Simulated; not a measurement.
# La₂O₃: Seebeck coefficient, conductivity and power factor with holes

La₂O₃, hexagonal, space group P6/mmm (No. 191); a = 6.303 Å and c = 3.252 Å, at 600 K. The bands were computed in the unnamed code with r²SCAN on 12 × 12 × 14 k-points. Transport follows from them with one relaxation time τ for all states and with bands that stay as they are when carriers are added. The cell was relaxed with PBEsol.

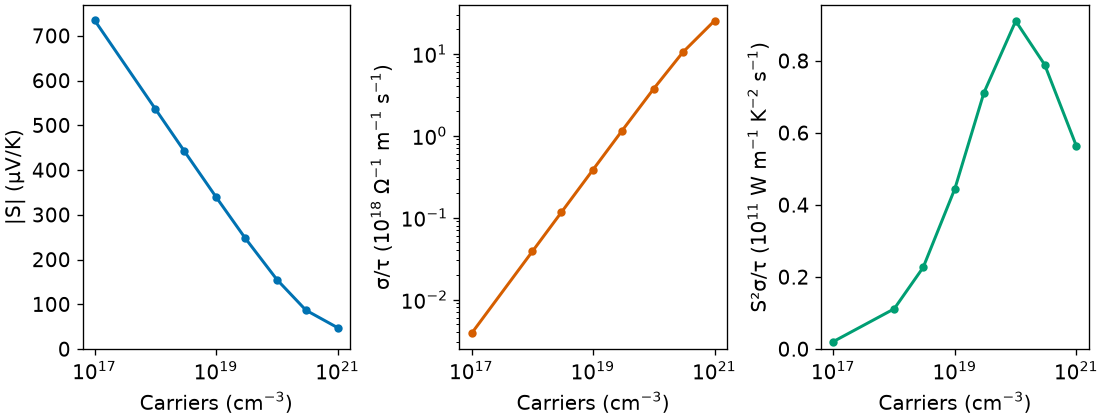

|S| falls with doping while the conductivity rises, so their combination S²σ has a best doping. Of the dopings shown, 10²⁰ cm⁻³ gives the largest S²σ/τ, 9.11 × 10¹⁰ W m⁻¹ K⁻² s⁻¹, with |S| = 155 µV/K. To turn this into a power factor one needs τ, which these bands don't give: with τ = 10 fs it would be 9.1 µW cm⁻¹ K⁻². Dopants may not dissolve in such amounts. The run says nothing on whether this crystal structure is the stable one.

Wall times in the study that this comes from, which may hold more runs than are used here (unnamed code, r2SCAN, La2O3, 5 atoms, k-mesh 6×6×8, cutoff 600 eV), all on 4 threads of Arm Neoverse V2, shared host:

| run | dense mesh | wall time |
| --- | --- | --- |
| SCF | – | 6.4 s |
| SCF, dense-mesh levels and bands, from a saved state | 12×12×14 | 16 s |
| SCF and states at listed k-points, from a saved state | – | 13 s |

Each time is that of one step. Some steps read the files of earlier runs, which need not all be listed here.
